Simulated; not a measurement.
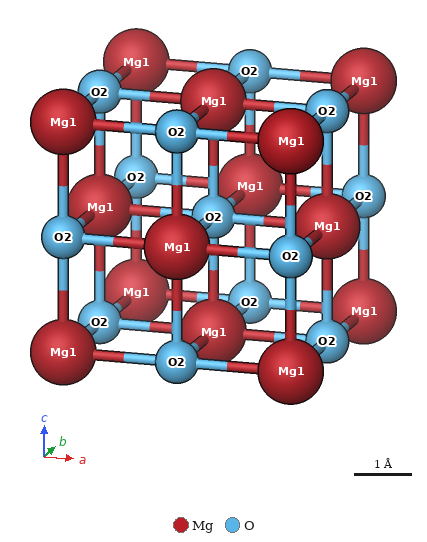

**Figure 1.** The input geometry (ball-and-stick view of the cell 4 times as large as that of the calculation, set on its symmetry axes, seen slightly off an axis; atoms are numbered from 1 in the order of the input). Near neighbours in the crystal (not all of them lie inside the picture): Mg has 6 O at 2.10 Å; O has 6 Mg at 2.10 Å.

**Run report: MgO, single-point calculation**

MgO (2 atoms in the cell), computed with DFT PBE, scalar-relativistic, plane waves, PAW, no spin polarisation.

The structure derives from a Materials Project entry. Figures and captions count atoms from 1; the log counts them from 0 in places.

Input
```yaml
crystal:
  lattice:
    - [0.0, 2.0970013927, 2.0970013927]
    - [2.0970013927, 0.0, 2.0970013927]
    - [2.0970013927, 2.0970013927, 0.0]
  atoms:
    - { symbol: Mg, position: [0.0, 0.0, 0.0] }
    - { symbol: O, position: [0.5, 0.5, 0.5] }
basis:
  ecutwfc: 420
kpoints:
  mp_grid: { grid: [8, 8, 8] }
hamiltonian:
  xc: pbe
scf:
  occupations: { method: gaussian, width: 0.1 }
output:
  forces: true
  stress: true
  eigenvalues: true
```

Run as:
```bash
dft run input.yaml --threads 8 --pin off --max-ram 16384MiB --backend cpu --events-out ev --progress --plain --runs-dir out
```

Output
```
Engine: dft, aarch64-unknown-linux-gnu
Pseudopotentials: kind: paw
Pseudopotential: Mg, paw, valence charge 10, recommended cutoff 420 eV (normal), Mg.paw
Pseudopotential: O, paw, valence charge 6, recommended cutoff 420 eV (normal), O.paw
Functional definition: PBE
  parameter kappa = 0.804
  parameter beta = 0.06672455060314922
  exchange = pbe_x(kappa = kappa, mu = beta*pi^2/3)
  correlation = pbe_c(beta = beta)
Crystal: 2 atoms, lattice volume = 18.443 Å³
Basis set: ecut = 420 eV, 339 PW (Γ), exchange–correlation on 40×40×40 points (8 copies of the dense FFT grid, shifted against one another)
Bands: 12, of which v1, the nominal top of the filled ones, is band 8 counted from 1 (7 counted from 0)
Symmetry: 48 space group operations
Space group: Fm-3m (ITA 225), of the structure as read, at distance tolerance 2.6e-5 Å
k-points: 29 of 512
Non-local potential: Mg, projectors of the file, l = 0: 3, l = 1: 2, l = 2: 1
Non-local potential: O, projectors of the file, l = 0: 2, l = 1: 2, l = 2: 1
PAW form: soft (Blöchl's): semilocal exchange-correlation on the pseudo side does not see the compensation charge
PAW one-centre angular grid: Mg, 110 points (default); XC on 64 Gauss nodes
PAW one-centre angular grid: O, 110 points (default); XC on 64 Gauss nodes
Initial density: superposition of atomic densities (neutral atoms: chi_scale 0, normalization atom), corrected by the library's trained network
Initial wavefunctions: pseudopotential atomic-orbital guess
Functional: x = pbe(κ = 0.804, μ = 0.2195149727645171), c = pbe(β = 0.06672455060314922)
SCF iter   1: F=—  HF=-2494.121957 eV  |F-HF|=—  |Δ(HF+E_count)|=         —  Δρ=5.87e-4  dr2=9.85e-6  ethr=1.77e-3  ⟨swp⟩=5.1  Hψ=1964  notcnv=0
preconditioner: auto → none  [insulator: Δε(μ)=4.867 eV  Ē_g=18.691 eV  σ=0.100 eV  W_gap=1.00  n_scr=8 (ndim 8)  ℏωp=24.5 eV  f_vac=0.000  D(μ)=0.00/eV (n_scr^D=0)  ε∞_Penn≈2.7]
SCF iter   2: F=—  HF=-2494.122241 eV  |F-HF|=—  |Δ(HF+E_count)|=   2.85e-4  Δρ=3.90e-4  dr2=1.15e-5  ethr=6.16e-8  ⟨swp⟩=3.3  Hψ=972  notcnv=0
SCF iter   3: F=—  HF=-2494.122266 eV  |F-HF|=—  |Δ(HF+E_count)|=   2.42e-5  Δρ=1.93e-4  dr2=2.33e-6  ethr=6.16e-8  ⟨swp⟩=2.0  Hψ=560  notcnv=0
iter 4 did not close the SCF: its close was put off for the readings that it lacked (scf_convergence_deferred on its scf_iter line)
SCF iter   4: F=-2494.122279 eV  HF=-2494.122279 eV  |F-HF|=4.08e-9  |Δ(HF+E_count)|=   1.34e-5  Δρ=2.47e-5  dr2=3.47e-8  ethr=1.46e-8  ⟨swp⟩=2.0  Hψ=549  notcnv=0
iter 5 did not close the SCF: its close was put off for the readings that it lacked (scf_convergence_deferred on its scf_iter line)
SCF iter   5: F=-2494.122279 eV  HF=-2494.122279 eV  |F-HF|=5.23e-9  |Δ(HF+E_count)|=   2.18e-8  Δρ=6.79e-6  dr2=3.84e-9  ethr=2.17e-10  ⟨swp⟩=2.0  Hψ=532  notcnv=0
SCF iter   6: F=-2494.122279 eV  HF=-2494.122279 eV  |F-HF|=5.83e-10  |Δ(HF+E_count)|=   2.35e-9  Δρ=2.18e-6  dr2=3.45e-10  ethr=2.40e-11  ⟨swp⟩=1.8  Hψ=1072  notcnv=0
SCF 1 converged in 6 iterations: F = -2494.122279 eV  dr2 = 3.45e-10
  greatest PAW one-centre occupation: 1.000 electrons in one spin orbital (limit 2), on the Mg atom at site 0 (counted from 0), in its partial waves of l = 0
SCF converged after 6 iterations
Free energy (F): -2494.122279 eV
Harris-Foulkes:  -2494.122279 eV  (|F-HF|=5.83e-10)
Internal energy: -2494.122279 eV  (E = F + TS)
E sigma→0 (E₀):  -2494.122279 eV
Fermi energy:    10.731844 eV
--- Per-component energies (eV) ---
  E_band       = -289.824279
  E_kinetic    = 256.230528
  E_local      = -1594.291417  (includes V_loc(G=0)·N_el)
  E_nonlocal   = 142.841255
  E_hartree    = 551.485712
  E_xc         = -105.411776
  E_vxc        = -135.097824  (∫ρ·V_xc dr)
  E_paw        = -450.060445  (= ΣΔE_a)
  E_vpaw       = -62.480062  (= ΣTr[D̂ρ^β])
  E_aug_tail   = 0.002518  (compensation charges beyond the density's cutoff)
  E_ewald      = -1294.918655
  E_smearing   = -0.000000  (= −TS)
  E_closure    = 0.000000  (closes the sum)
  Σ components = -2494.122279   (vs F -2494.122279, Δ=0.00e0)
--- Forces (eV/Å), atoms counted from 1 ---
  atom   1  Mg    -0.00000000     0.00000000    -0.00000000
  atom   2  O      0.00000000    -0.00000000     0.00000000
  max |Σ_I F_I| component: 1.74e-29 eV/Å
--- Stress (GPa, compression-positive) ---
        6.901200      -0.000000       0.000000
        0.000000       6.901200      -0.000000
        0.000000      -0.000000       6.901200
  P = ⅓ Tr σ = 6.9012 GPa (69.012 kbar)
--- Band table (eV; the first three rows and the last of 29) ---
  k-point 0: bands = ["-63.9555", "-30.6748", "-30.6748", "-30.6748", "-9.0220", "8.2961", "8.2961", "8.2961", "13.1654", "24.1919", "24.1919", "24.1919"]
  k-point 1: bands = ["-63.9541", "-30.6883", "-30.6761", "-30.6761", "-8.8495", "7.3404", "8.1913", "8.1913", "14.0764", "22.5017", "24.5566", "24.5566"]
  k-point 2: bands = ["-63.9508", "-30.7206", "-30.6793", "-30.6793", "-8.4021", "5.6205", "7.9495", "7.9495", "15.5190", "20.9671", "25.0798", "25.0798"]
  k-point 28: bands = ["-63.9432", "-30.7283", "-30.7283", "-30.7072", "-7.3806", "5.3247", "5.3247", "6.5083", "20.0464", "20.0464", "20.6358", "24.0090"]
```

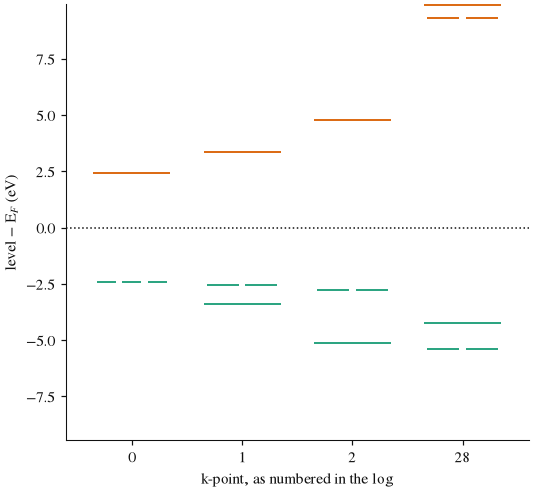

**Figure 2.** Kohn–Sham levels near the Fermi level (dotted) at the few k-points that the log prints; levels within 0.02 eV of each other stand side by side. Among these points the highest filled and lowest empty levels are 4.87 eV apart, which is the gap on the mesh.

Summary

```tsv
quantity	value
outcome	converged
space group (tolerance 0.01 Å)	Fm-3m (225)
electrons treated	16
free energy	−2494.1223 eV
Fermi energy	10.732 eV
gap on the k-point mesh	4.87 eV
pressure	6.90 GPa
largest force (length of the vector)	under 0.001 eV/Å
hardware	8 threads of Arm Neoverse V1, 24 GiB of memory available, shared host
peak memory	0.26 GiB
```

Remarks

The cell is under a pressure of 6.9 GPa at this level, so it is not at its equilibrium volume.

Time and hardware: the PBE single point behind this (2 atoms in its input) took 0.28 s of wall time on 8 threads of Arm Neoverse V1. The machine was shared with other jobs. The program was a development build.
